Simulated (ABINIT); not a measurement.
# Structure of SrC₂

SrC₂ in the tetragonal space group I4/mmm; a = 4.051 Å and c = 6.745 Å. Cell and atoms were relaxed with PBEsol in ABINIT.

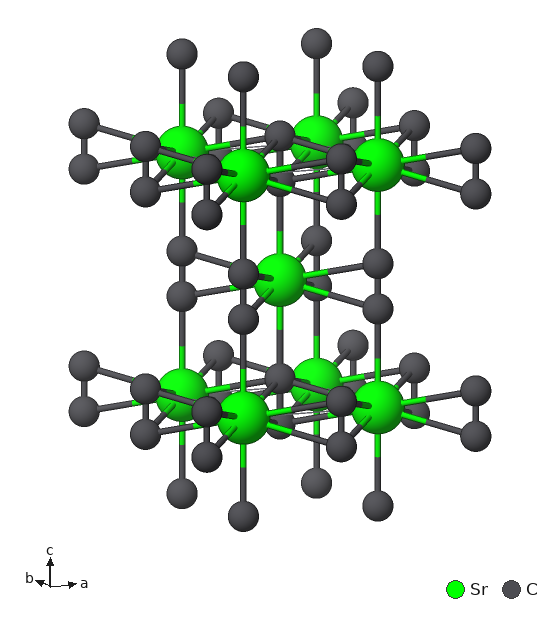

Atoms beyond the cell are drawn where they complete the neighbours of those inside.

Around each Sr lie ten C, two at 2.74 Å and eight at 2.93 Å. Each C is bound to one C and five Sr. The bonds link all atoms into one three-dimensional net.

The conventional cell holds 2 formula units in 110.7 Å³, which makes a density of 3.35 g/cm³.

The run (ABINIT, relax cell and atoms, PBEsol, SrC2, 3 atoms, k-mesh 6×6×6, cutoff 41 Ha) took 3.5 min on 4 MPI ranks of Arm Neoverse V2, shared host.
